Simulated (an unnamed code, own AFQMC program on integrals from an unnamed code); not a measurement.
# AlGeH+ (doublet): quantum Monte Carlo beside coupled cluster, cc-pVTZ

Aim: compute AlGeH+ (doublet) with auxiliary-field quantum Monte Carlo on the same integrals as coupled cluster, and set the energies side by side.

Method: cc-pVTZ, frozen cores; program: unnamed code, Gaussian basis, and an in-house AFQMC program on its integrals; all values are calculated.

The runs, in order: PBE (unrestricted); CCSD(T) on ROHF; CCSDT(Q) on ROHF; r2SCAN (unrestricted); PBE0 (unrestricted); B3LYP (unrestricted); wB97M-V (unrestricted); B2PLYP (unrestricted); Phaseless AFQMC, CISD trial on ROHF; CCSD(T) on UHF; CCSDT(Q) on UHF; CCSD(T) on UHF; CCSD(T) on UHF; Phaseless AFQMC, CISD trial on UHF.

## 1. What is computed

The geometry is a PBE0/def2-TZVP stationary point (not a proven minimum) of the parent state, kept for this charge and spin. No spin-orbit coupling is included. The filled d shell of Ge may be among the frozen orbitals whatever the setting's name suggests; the logs give the count.

3 atoms, charge 1, spin multiplicity 2.

Atoms are counted from 1 here; the program's logs count them from 0.

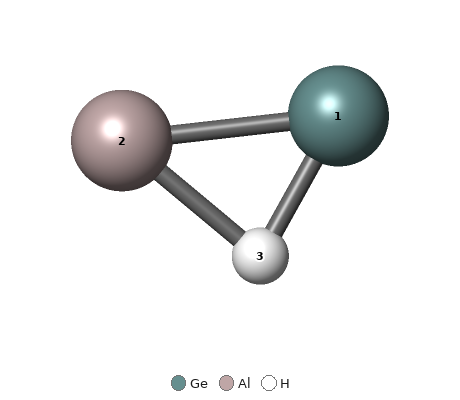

The structure; germanium teal, aluminium light grey, hydrogen white; atoms are numbered from 1 in the order of the file.

As a file:

```xyz
3
charge 1, multiplicity 2
Ge    0.00000   -0.00805    0.62530
Al    0.00000   -0.02901   -1.66965
H     0.00000    1.35684   -0.36917
```

## 2. PBE (unrestricted)

Input file in.yaml:

```yaml
crystal:
  periodic: [false, false, false]
  atoms:
    - {symbol: Ge, position_ang: [0.000000, -0.008053, 0.625302]}
    - {symbol: Al, position_ang: [0.000000, -0.029008, -1.669654]}
    - {symbol: H, position_ang: [0.000000, 1.356843, -0.369174]}
basis:
  gaussian: {orbitals: cc-pVTZ}
total_charge: 1
magnetization: {spin_polarized: true, initial_magnetization: 1}
hamiltonian: {xc: {name: PBE}}
output: {orbitals: {seedname: orbitals}}
```

The run is started by

```sh
dft run in.yaml --threads 1 --pin off --events-out ev --progress --plain --max-ram 5120MiB --backend cpu
```

Output:

```text
Functional definition: PBE
  name "PBE"
  cite "Perdew, Burke & Ernzerhof, Phys. Rev. Lett. 77, 3865 (1996) doi:10.1103/PhysRevLett.77.3865"
  parent pbe
  parameter kappa = 0.804
  parameter beta = 0.06672455060314922
  exchange = pbe_x(kappa = kappa, mu = beta*pi^2/3)
  correlation = pbe_c(beta = beta)
690 factors; their error is unknown
mean field evaluation 1: about -63106.0654 eV, gradient 2.2e1 eV
mean field evaluation 2: about -63088.1110 eV, gradient 4.6e1 eV
mean field evaluation 4: about -63110.5026 eV, gradient 8.2e0 eV
mean field evaluation 8: about -63111.1447 eV, gradient 1.3e-1 eV
mean field evaluation 16: about -63111.1365 eV, gradient 3.3e-4 eV
mean field evaluation 32: about -63110.9178 eV, gradient 1.1e0 eV
mean field -63111.13649009 eV, -2319.2914877462 hartree, gradient 2.0e-5 eV, S^2 0.758218; 6 other end points of the search recorded, 0 dependent functions left out
reference -63111.13652514 eV, -2319.2914890341 hartree; 23, 22 occupied and 68, 69 virtual orbitals, 690 factors
Total energy: -63111.13652514 eV, -2319.2914890341 hartree
```

Run time: 4.4 s. Hardware: 1 thread of AMD EPYC 7R13 (Zen 3), shared host; peak memory 1.7 GiB.

From the report: ⟨S²⟩ of the determinant 0.758 (pure doublet: 0.75).

## 3. CCSD(T) on ROHF

Edit in.yaml of step 2 so:

```diff
@@ -9,4 +9,3 @@
 total_charge: 1
-magnetization: {spin_polarized: true, initial_magnetization: 1}
-hamiltonian: {xc: {name: PBE}}
-output: {orbitals: {seedname: orbitals}}
+magnetization: {spin_polarized: false, initial_magnetization: 1}
+correlation: {method: ccsd_t, electrons: outside_noble_gas, hamiltonian_folder: ham}
```

The run is started by

```sh
dft run in.yaml --threads 1 --pin off --events-out ev --progress --plain --max-ram 15360MiB --backend cuda --devices 0, --max-vram 18GiB
```

Output, cut to the lines that bear on the results:

```text
Functional definition: HF
  name "HF"
  cite "Fock, Z. Phys. 61, 126 (1930) doi:10.1007/BF01340294"
  parent pbe
[...]
582 factors; integrals over basis functions are off by at most 1.1e-3 eV
[...]
mean field -63064.85385854 eV, -2317.5906324080 hartree, gradient 3.1e-6 eV, S^2 0.750000; 7 other end points of the search recorded, 0 dependent functions left out
[...]
determinant -63064.85385854 eV, -2317.5906324080 hartree, with singles and doubles -63069.44976228 eV, -2317.7595287552 hartree
determinant -63064.78495042 eV, -2317.5881000815 hartree, with singles and doubles -63069.10583763 eV, -2317.7468897575 hartree
determinant -63061.80509467 eV, -2317.4785924023 hartree, with singles and doubles -63066.54928455 eV, -2317.6529381646 hartree
determinant -63061.39827209 eV, -2317.4636419482 hartree, with singles and doubles -63066.13750837 eV, -2317.6378056692 hartree
determinant -63064.85385854 eV, -2317.5906324080 hartree, with singles and doubles -63069.34555277 eV, -2317.7556991266 hartree
determinant -63064.78495042 eV, -2317.5881000815 hartree, with singles and doubles -63069.01324239 eV, -2317.7434869452 hartree
[...]
19 core orbitals not correlated: weight in the atoms' cores, before any rotation towards them, 1.000 or more for the frozen orbitals, at most 0.000 for the correlated occupied ones
reference -63064.85385854 eV, -2317.5906324080 hartree; 4, 3 occupied and 68, 69 virtual orbitals, 582 factors
second order -3.73451018 eV of doubles, -0.05213806 eV of singles
cycle   1  -4.49169473 eV  change   -4.9e-7 eV  update   4.1e-6
perturbative correction -0.24963262 eV, -0.0091738294 hartree
Total energy: -63069.59518588 eV, -2317.7648729741 hartree
```

It took 12 s on 1 × NVIDIA H100 80GB HBM3 with 1 thread of AMD EPYC 7R13 (Zen 3), shared host; peak host memory 1.7 GiB.

From the report: correlation -4.7413 eV; T1 0.033; largest double amplitude 0.14.

This run also writes the integrals to the folder ham.

## 4. CCSDT(Q) on ROHF

Edit in.yaml of step 3 so:

```diff
@@ -10,2 +10,2 @@
 magnetization: {spin_polarized: false, initial_magnetization: 1}
-correlation: {method: ccsd_t, electrons: outside_noble_gas, hamiltonian_folder: ham}
+correlation: {method: ccsdt_q, electrons: outside_noble_gas}
```

Same command.

Output, cut to the lines that bear on the results:

```text
Functional definition: HF
  name "HF"
  cite "Fock, Z. Phys. 61, 126 (1930) doi:10.1007/BF01340294"
  parent pbe
[...]
1068 factors; integrals over basis functions are off by at most 2.4e-7 eV
[...]
mean field -63064.85387103 eV, -2317.5906328671 hartree, gradient 6.4e-6 eV, S^2 0.750000; 7 other end points of the search recorded, 0 dependent functions left out
[...]
determinant -63064.85387103 eV, -2317.5906328671 hartree, with singles and doubles -63069.44978452 eV, -2317.7595295727 hartree
determinant -63064.78495928 eV, -2317.5881004069 hartree, with singles and doubles -63069.10585670 eV, -2317.7468904585 hartree
determinant -63061.80510781 eV, -2317.4785928854 hartree, with singles and doubles -63066.54935590 eV, -2317.6529407869 hartree
determinant -63061.39828158 eV, -2317.4636422972 hartree, with singles and doubles -63066.13752878 eV, -2317.6378064192 hartree
determinant -63064.85387103 eV, -2317.5906328671 hartree, with singles and doubles -63069.34555847 eV, -2317.7556993360 hartree
determinant -63064.78495928 eV, -2317.5881004069 hartree, with singles and doubles -63069.01324459 eV, -2317.7434870261 hartree
[...]
19 core orbitals not correlated: weight in the atoms' cores, before any rotation towards them, 1.000 or more for the frozen orbitals, at most 0.000 for the correlated occupied ones
reference -63064.85387103 eV, -2317.5906328671 hartree; 4, 3 occupied and 68, 69 virtual orbitals, 1068 factors
second order -3.73452336 eV of doubles, -0.05213813 eV of singles
cycle   1  -4.23750373 eV  change   -4.5e-1 eV  update   9.6e-2
[...]
cycle  22  -4.78112566 eV  change    2.4e-7 eV  update   3.5e-7
perturbative correction -0.01696265 eV, -0.0006233659 hartree
Total energy: -63069.65195934 eV, -2317.7669593604 hartree
```

Wall time 7.5 s (1 × NVIDIA H100 80GB HBM3 with 1 thread of AMD EPYC 7R13 (Zen 3), shared host); peak host memory 1.7 GiB.

From the report: correlation -4.7981 eV; T1 0.034; largest double amplitude 0.16.

## 5. r2SCAN (unrestricted)

Edit in.yaml of step 4 so:

```diff
@@ -9,3 +9,3 @@
 total_charge: 1
-magnetization: {spin_polarized: false, initial_magnetization: 1}
-correlation: {method: ccsdt_q, electrons: outside_noble_gas}
+magnetization: {spin_polarized: true, initial_magnetization: 1}
+hamiltonian: {xc: {name: r2SCAN}}
```

The run is started by

```sh
dft run in.yaml --threads 1 --pin off --events-out ev --progress --plain --max-ram 5120MiB --backend cpu
```

Output, cut to the lines that bear on the results:

```text
Functional definition: r2SCAN
  name "r2SCAN"
  cite "Furness, Kaplan, Ning, Perdew & Sun, J. Phys. Chem. Lett. 11, 8208 (2020) doi:10.1021/acs.jpclett.0c02405"
  cite "Furness, Kaplan, Ning, Perdew & Sun, J. Phys. Chem. Lett. 11, 9248 (2020) doi:10.1021/acs.jpclett.0c03077"
  parent r2scan
[...]
690 factors; their error is unknown
[...]
mean field -63122.16403011 eV, -2319.6967423669 hartree, gradient 2.8e-5 eV, S^2 0.773442; 6 other end points of the search recorded, 0 dependent functions left out
reference -63122.16404543 eV, -2319.6967429301 hartree; 23, 22 occupied and 68, 69 virtual orbitals, 690 factors
Total energy: -63122.16404543 eV, -2319.6967429301 hartree
```

Run time: 16 s. Hardware: 1 thread of AMD EPYC 7R13 (Zen 3), shared host; peak memory 1.7 GiB.

From the report: ⟨S²⟩ of the determinant 0.773 (pure doublet: 0.75).

## 6. PBE0 (unrestricted)

Edit in.yaml of step 5 so:

```diff
@@ -10,2 +10,3 @@
 magnetization: {spin_polarized: true, initial_magnetization: 1}
-hamiltonian: {xc: {name: r2SCAN}}
+hamiltonian: {xc: {name: PBE0}}
+output: {orbitals: {seedname: orbitals}}
```

Same command.

Output:

```text
Functional definition: PBE0
  name "PBE0"
  cite "Adamo & Barone, J. Chem. Phys. 110, 6158 (1999) doi:10.1063/1.478522"
  cite "Perdew, Burke & Ernzerhof, Phys. Rev. Lett. 77, 3865 (1996) doi:10.1103/PhysRevLett.77.3865"
  parent pbe
  parameter a = 0.25
  parameter kappa = 0.804
  parameter beta = 0.06672455060314922
  exchange = (1 - a)*pbe_x(kappa = kappa, mu = beta*pi^2/3) + a*exact_x
  correlation = pbe_c(beta = beta)
759 factors; their error is unknown
mean field evaluation 1: about -63109.8641 eV, gradient 1.7e1 eV
mean field evaluation 2: about -63107.4773 eV, gradient 2.3e1 eV
mean field evaluation 4: about -63112.7509 eV, gradient 1.7e0 eV
mean field evaluation 8: about -63112.7796 eV, gradient 8.2e-2 eV
mean field evaluation 16: about -63113.0097 eV, gradient 2.5e-3 eV
mean field evaluation 32: about -63112.9821 eV, gradient 4.3e-1 eV
mean field -63113.00972871 eV, -2319.3603279955 hartree, gradient 1.6e-5 eV, S^2 0.768991; 3 other end points of the search recorded, 0 dependent functions left out
reference -63113.00975502 eV, -2319.3603289626 hartree; 23, 22 occupied and 68, 69 virtual orbitals, 759 factors
Total energy: -63113.00975502 eV, -2319.3603289626 hartree
```

It took 4.9 s on 1 thread of AMD EPYC 7R13 (Zen 3), shared host; peak memory 1.7 GiB.

From the report: ⟨S²⟩ of the determinant 0.769 (pure doublet: 0.75).

## 7. B3LYP (unrestricted)

Edit in.yaml of step 6 so:

```diff
@@ -10,3 +10,2 @@
 magnetization: {spin_polarized: true, initial_magnetization: 1}
-hamiltonian: {xc: {name: PBE0}}
-output: {orbitals: {seedname: orbitals}}
+hamiltonian: {xc: {name: B3LYP}}
```

Launched as before.

Output, cut to the lines that bear on the results:

```text
Functional definition: B3LYP
  name "B3LYP"
  cite "Stephens, Devlin, Chabalowski & Frisch, J. Phys. Chem. 98, 11623 (1994) doi:10.1021/j100096a001"
  cite "Becke, Phys. Rev. A 38, 3098 (1988) doi:10.1103/PhysRevA.38.3098"
  cite "Lee, Yang & Parr, Phys. Rev. B 37, 785 (1988) doi:10.1103/PhysRevB.37.785"
  cite "Vosko, Wilk & Nusair, Can. J. Phys. 58, 1200 (1980) doi:10.1139/p80-159"
[...]
759 factors; their error is unknown
[...]
mean field -63125.16852888 eV, -2319.8071556603 hartree, gradient 1.0e-5 eV, S^2 0.756848; 6 other end points of the search recorded, 0 dependent functions left out
reference -63125.16872348 eV, -2319.8071628117 hartree; 23, 22 occupied and 68, 69 virtual orbitals, 759 factors
Total energy: -63125.16872348 eV, -2319.8071628117 hartree
```

Wall time 7.5 s (1 thread of AMD EPYC 7R13 (Zen 3), shared host); peak memory 1.7 GiB.

From the report: ⟨S²⟩ of the determinant 0.757 (pure doublet: 0.75).

## 8. wB97M-V (unrestricted)

Edit in.yaml of step 7 so:

```diff
@@ -10,2 +10,3 @@
 magnetization: {spin_polarized: true, initial_magnetization: 1}
-hamiltonian: {xc: {name: B3LYP}}
+hamiltonian: {xc: {name: wB97M-V}}
+output: {orbitals: {seedname: orbitals}}
```

The command is unchanged.

Output, cut to the lines that bear on the results:

```text
Functional definition: wB97M-V
  name "wB97M-V"
  cite "Mardirossian & Head-Gordon, J. Chem. Phys. 144, 214110 (2016) doi:10.1063/1.4952647"
  cite "Becke, J. Chem. Phys. 107, 8554 (1997) doi:10.1063/1.475007"
  cite "Vydrov & Van Voorhis, J. Chem. Phys. 133, 244103 (2010) doi:10.1063/1.3521275"
  # Of w^i u^j: cxij and so on, Table III.
[...]
  gx(w, u) = 1 - cx + cx01*u + cx10*w
  gss(w, u) = css00 + css04*u^4 + css10*w + css20*w^2 + css43*w^4*u^3
  gos(w, u) = cos00 + cos10*w + (cos20 + cos21*u)*w^2 + (cos60 + cos61*u)*w^6
[...]
      + integral(e_c_pw_mod_opposite_spin*gos(b97_w_opposite, b97_u_opposite)) + vv10(b, c)
740 factors; their error is unknown
155 factors; integrals over basis functions are off by at most 3.2e-5 eV
[...]
mean field -63119.73731994 eV, -2319.6075624134 hartree, gradient 9.6e-6 eV, S^2 0.755776; 3 other end points of the search recorded, 0 dependent functions left out
reference -63119.73735841 eV, -2319.6075638268 hartree; 23, 22 occupied and 68, 69 virtual orbitals, 740 factors
Total energy: -63119.73735841 eV, -2319.6075638268 hartree
```

Wall time 25 s (1 thread of AMD EPYC 7R13 (Zen 3), shared host); peak memory 1.7 GiB.

From the report: ⟨S²⟩ of the determinant 0.756 (pure doublet: 0.75).

## 9. B2PLYP (unrestricted)

Edit in.yaml of step 8 so:

```diff
@@ -10,3 +10,3 @@
 magnetization: {spin_polarized: true, initial_magnetization: 1}
-hamiltonian: {xc: {name: wB97M-V}}
-output: {orbitals: {seedname: orbitals}}
+hamiltonian: {xc: {name: B2PLYP}}
+correlation: {electrons: outside_noble_gas}
```

Launched as before.

Output, cut to the lines that bear on the results:

```text
Functional definition: B2PLYP
  name "B2PLYP"
  cite "Grimme, J. Chem. Phys. 124, 034108 (2006) doi:10.1063/1.2148954"
  cite "Becke, Phys. Rev. A 38, 3098 (1988) doi:10.1103/PhysRevA.38.3098"
  cite "Lee, Yang & Parr, Phys. Rev. B 37, 785 (1988) doi:10.1103/PhysRevB.37.785"
[...]
582 factors; integrals over basis functions are off by at most 1.1e-3 eV
[...]
mean field -63107.59870588 eV, -2319.1614765742 hartree, gradient 6.2e-6 eV, S^2 0.795302; 4 other end points of the search recorded, 0 dependent functions left out
19 core orbitals not correlated: weight in the atoms' cores, before any rotation towards them, 1.000 or more for the frozen orbitals, at most 0.000 for the correlated occupied ones
reference -63107.59882836 eV, -2319.1614810754 hartree; 4, 3 occupied and 68, 69 virtual orbitals, 582 factors
second order -4.74922075 eV of doubles, -0.00000000 eV of singles
Total energy: -63108.88111796 eV, -2319.2086043491 hartree
```

Wall time 8 s (1 thread of AMD EPYC 7R13 (Zen 3), shared host); peak memory 1.7 GiB.

From the report: ⟨S²⟩ of the determinant 0.795 (pure doublet: 0.75).

## 10. Phaseless AFQMC, CISD trial on ROHF

It reads the integrals that the CCSD(T) run on this determinant wrote.

The run is started by

```sh
afqmc ham --method phaseless --trial cisd --walkers 1600 --populations 20 --least-time 60 --time-step 0.005 --steps-per-block 50 --equilibration-blocks 28 --max-blocks 4000 --target-error 0.00016 --factor-cut 1e-05 --start spin_pure --seed 7030 --release-times 0.24,0.51,0.99,1.62,2.4 --release-step 0.03 --release-every 3 --taylor-order 6
```

Output:

```text
orbitals 72  electrons 4 3  factors 516 of 582
reference energy -2317.59063241 Eh
CCSD correlation -0.16506660 Eh in 14 cycles, weight of the determinant in the CISD state 0.8536
energy of the start -2317.755698 Eh
 block  time / (1/Eh)  mean weight  energy / Eh
     1     0.250  1.0003  -2317.754430
     2     0.500  0.9998  -2317.755243
     3     0.750  1.0001  -2317.756501
     4     1.000  0.9998  -2317.757755
     5     1.250  1.0001  -2317.759211
     6     1.500  0.9999  -2317.760516
     7     1.750  0.9998  -2317.761198
     8     2.000  1.0000  -2317.761987
     9     2.250  1.0001  -2317.762813
    10     2.500  0.9997  -2317.764095
    13     3.250  1.0002  -2317.764808
    16     4.000  0.9998  -2317.765111
    19     4.750  1.0003  -2317.765402
    22     5.500  0.9999  -2317.765375
    25     6.250  0.9999  -2317.765295
    28     7.000  1.0003  -2317.765318
    31     7.750  1.0002  -2317.765190
    34     8.500  1.0003  -2317.765265
    37     9.250  1.0001  -2317.765652
    40    10.000  1.0000  -2317.766712
    43    10.750  1.0002  -2317.765796
    46    11.500  1.0001  -2317.766985
    49    12.250  1.0002  -2317.766367
    52    13.000  1.0001  -2317.766898
    55    13.750  1.0000  -2317.765684
    58    14.500  0.9996  -2317.765068
    61    15.250  0.9998  -2317.765986
    64    16.000  1.0001  -2317.765764
    67    16.750  1.0001  -2317.764576
    70    17.500  1.0001  -2317.765219
    73    18.250  1.0002  -2317.766099
    76    19.000  1.0002  -2317.766360
    79    19.750  0.9998  -2317.765116
    82    20.500  0.9994  -2317.766040
    85    21.250  1.0002  -2317.765282
    88    22.000  0.9999  -2317.764786
    91    22.750  1.0003  -2317.765700
    94    23.500  1.0001  -2317.765069
    97    24.250  0.9998  -2317.766195
   100    25.000  0.9995  -2317.765041
   103    25.750  0.9997  -2317.765988
   106    26.500  0.9996  -2317.764217
   109    27.250  0.9999  -2317.755284
   112    28.000  1.0003  -2317.766560
   115    28.750  0.9998  -2317.766109
   118    29.500  0.9997  -2317.766198
   121    30.250  1.0001  -2317.765762
   124    31.000  0.9999  -2317.766241
   127    31.750  0.9996  -2317.764792
   130    32.500  1.0003  -2317.764727
   133    33.250  1.0002  -2317.764733
   136    34.000  1.0000  -2317.765627
   139    34.750  1.0004  -2317.765086
   142    35.500  1.0000  -2317.764232
   145    36.250  0.9993  -2317.766495
   148    37.000  0.9999  -2317.765301
   151    37.750  1.0000  -2317.764693
   154    38.500  1.0003  -2317.765644
   157    39.250  1.0002  -2317.765445
error from the spread of 20 populations
released: time / (1/Eh)  energy / Eh  error  mean overlap
  0.24  -2317.765988  0.000216  0.9991
  0.51  -2317.766202  0.000180  0.9979
  0.99  -2317.766396  0.000104  0.9962
  1.62  -2317.766491  0.000137  0.9950
  2.40  -2317.766770  0.000145  0.9933
energy -2317.765417 +/- 0.000158 Eh
```

Energy -63069.6100 ± 0.0043 eV. Caveats: constraint bias not in the error.

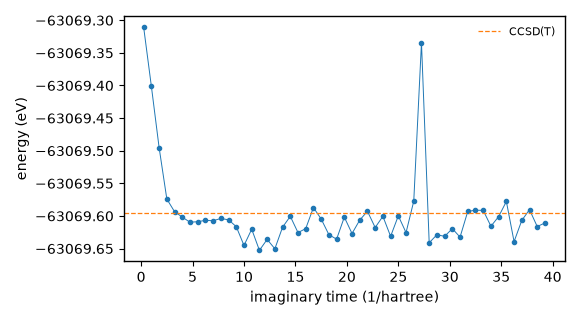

Block energies along the walk.

## 11. CCSD(T) on UHF

Edit in.yaml of step 9 so:

```diff
@@ -10,3 +10,2 @@
 magnetization: {spin_polarized: true, initial_magnetization: 1}
-hamiltonian: {xc: {name: B2PLYP}}
-correlation: {electrons: outside_noble_gas}
+correlation: {method: ccsd_t, electrons: outside_noble_gas, hamiltonian_folder: ham}
```

The run is started by

```sh
dft run in.yaml --threads 1 --pin off --events-out ev --progress --plain --max-ram 15360MiB --backend cuda --devices 0, --max-vram 18GiB
```

Output, cut to the lines that bear on the results:

```text
Functional definition: HF
  name "HF"
  cite "Fock, Z. Phys. 61, 126 (1930) doi:10.1007/BF01340294"
  parent pbe
[...]
582 factors; integrals over basis functions are off by at most 1.1e-3 eV
[...]
mean field -63065.14272410 eV, -2317.6012480218 hartree, gradient 3.9e-6 eV, S^2 1.224923; 24 other end points of the search recorded, 0 dependent functions left out
determinant -63065.14272410 eV, -2317.6012480218 hartree, with singles and doubles -63069.38700670 eV, -2317.7572225305 hartree
determinant -63065.06794066 eV, -2317.5984997809 hartree, with singles and doubles -63069.22686538 eV, -2317.7513374453 hartree
determinant -63064.96040142 eV, -2317.5945477866 hartree, with singles and doubles -63069.12491870 eV, -2317.7475909739 hartree
determinant -63064.94664213 eV, -2317.5940421423 hartree, with singles and doubles -63069.41034855 eV, -2317.7580803274 hartree
[...]
determinant -63065.06794066 eV, -2317.5984997809 hartree, with singles and doubles -63069.27584144 eV, -2317.7531372824 hartree
determinant -63064.96040142 eV, -2317.5945477866 hartree, with singles and doubles -63069.02784639 eV, -2317.7440236323 hartree
determinant -63064.94664213 eV, -2317.5940421423 hartree, with singles and doubles -63069.34180663 eV, -2317.7555614583 hartree
determinant -63064.93395541 eV, -2317.5935759137 hartree, with singles and doubles -63069.44008457 eV, -2317.7591731059 hartree
19 core orbitals not correlated: weight in the atoms' cores, before any rotation towards them, 1.000 or more for the frozen orbitals, at most 0.000 for the correlated occupied ones
reference -63065.14272410 eV, -2317.6012480218 hartree; 4, 3 occupied and 68, 69 virtual orbitals, 582 factors
second order -3.22457198 eV of doubles, -0.00000000 eV of singles
cycle   1  -4.18347745 eV  change    3.6e-7 eV  update   6.1e-6
perturbative correction -0.24899331 eV, -0.0091503352 hartree
Total energy: -63069.57519486 eV, -2317.7641383176 hartree
```

Run time: 26 s. Hardware: 1 × NVIDIA H100 80GB HBM3 with 1 thread of AMD EPYC 7R13 (Zen 3), shared host; peak host memory 1.7 GiB.

From the report: ⟨S²⟩ of the determinant 1.225 (pure doublet: 0.75); correlation -4.4325 eV; T1 0.090; largest double amplitude 0.12.

This run also writes the integrals to the folder ham.

[end of part 1 of 2]
